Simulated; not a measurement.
```cif
data_structure
_symmetry_space_group_name_H-M 'P 1'
_symmetry_Int_Tables_number 1
_cell_length_a 3.8602
_cell_length_b 3.8602
_cell_length_c 12.6709
_cell_angle_alpha 90.000
_cell_angle_beta 90.000
_cell_angle_gamma 120.000
_cell_volume 163.51
loop_
_atom_site_label
_atom_site_type_symbol
_atom_site_fract_x
_atom_site_fract_y
_atom_site_fract_z
_atom_site_occupancy
Si1 Si 0.00000 0.00000 0.40672 1
Si2 Si 0.00000 0.00000 0.09328 1
Si3 Si 0.00000 0.00000 0.59328 1
Si4 Si 0.00000 0.00000 0.90672 1
Si5 Si 0.33333 0.66667 0.34413 1
Si6 Si 0.33333 0.66667 0.15587 1
Si7 Si 0.66667 0.33333 0.65587 1
Si8 Si 0.66667 0.33333 0.84413 1
```

Space group P6₃/mmc.

Method: DFT PBE, plane waves, PAW.

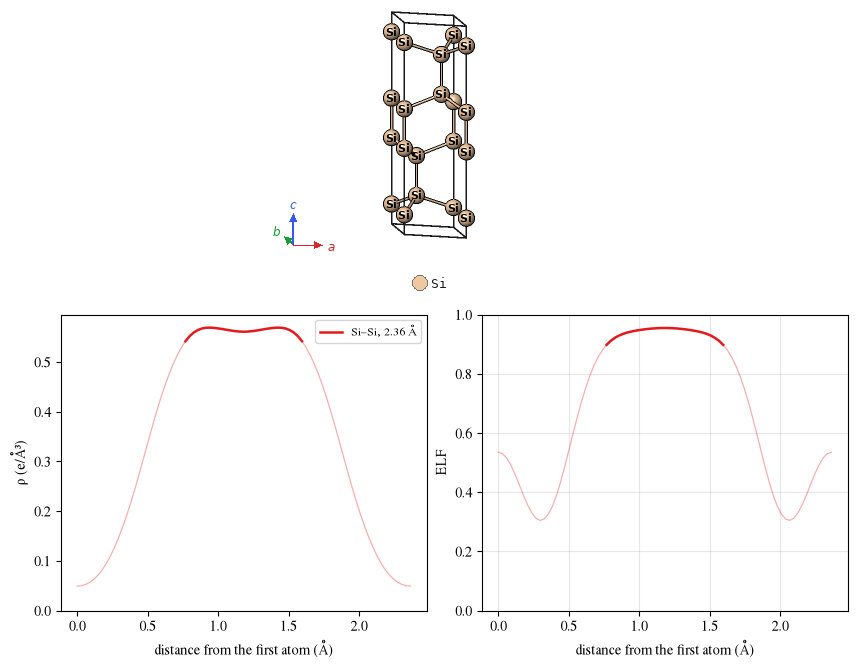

Si. Valence pseudo-density and ELF along straight lines between neighbouring atoms. Thin, pale parts lie inside the atomic spheres. The structure is drawn too.

Core electrons are frozen (PAW), and the valence fields are smoothed inside the atomic spheres.

What kind of bonding do the profiles show?

Answer. Si–Si (2.36 Å): ρ at the midpoint is about 0.56 e/Å³; the ELF peaks at about 0.95 between the atoms; a shared electron pair.

Cost: the run behind this (8 atoms in its input) took 23 s of wall time on one thread of Arm Neoverse V2. The host was shared, and the program was a development build.
